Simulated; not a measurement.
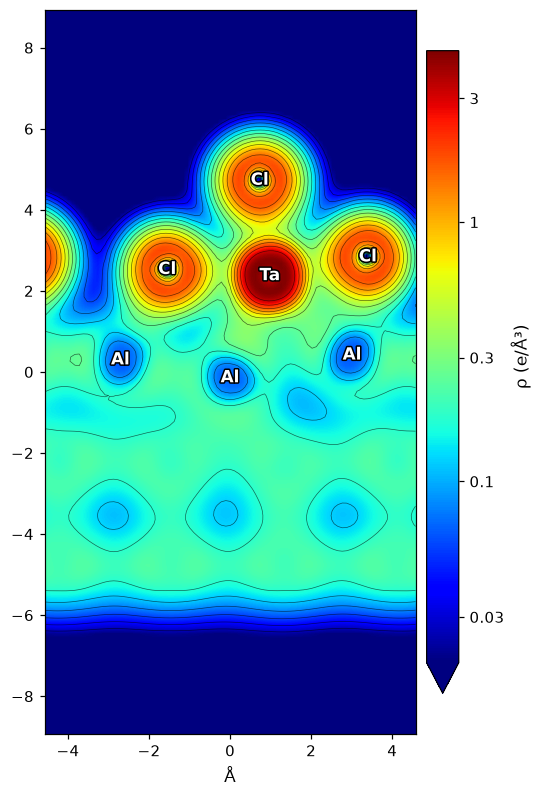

Figure 1: TaAl₂₇Cl₅ (slab). Valence charge density (pseudo) on the (100) plane of the calculation cell, a cut from vacuum to vacuum.

Computed without spin polarisation.

Theory: DFT PBE+D3(BJ), scalar-relativistic, plane waves, PAW.

Core electrons are frozen (PAW), and the valence fields are smoothed inside the atomic spheres.

> What do the fields say about this system?

- The plane passes through Al, Ta and Cl nuclei.
- Atoms just off the plane (Al, 0.7 Å away) can leave unmarked features too.
- Ta–Cl (2.37 Å): the density is about 0.61 e/Å³ at the midpoint.
- Al–Cl (2.45 Å): ρ is about 0.38 e/Å³ halfway.
- Ta–Cl (2.46 Å): ρ at the midpoint is about 0.5 e/Å³.
- Al–Cl (2.51 Å): ρ at the midpoint is about 0.35 e/Å³.
- The density dies away to nearly zero in the vacuum.

Run time: the PBE+D3(BJ) single point behind this (33 atoms in its input) needed 17 s of wall time on 4 threads of Intel Xeon 6975P-C (Granite Rapids), with a peak memory of 3.2 GiB. The host was shared, and the program was a development build.
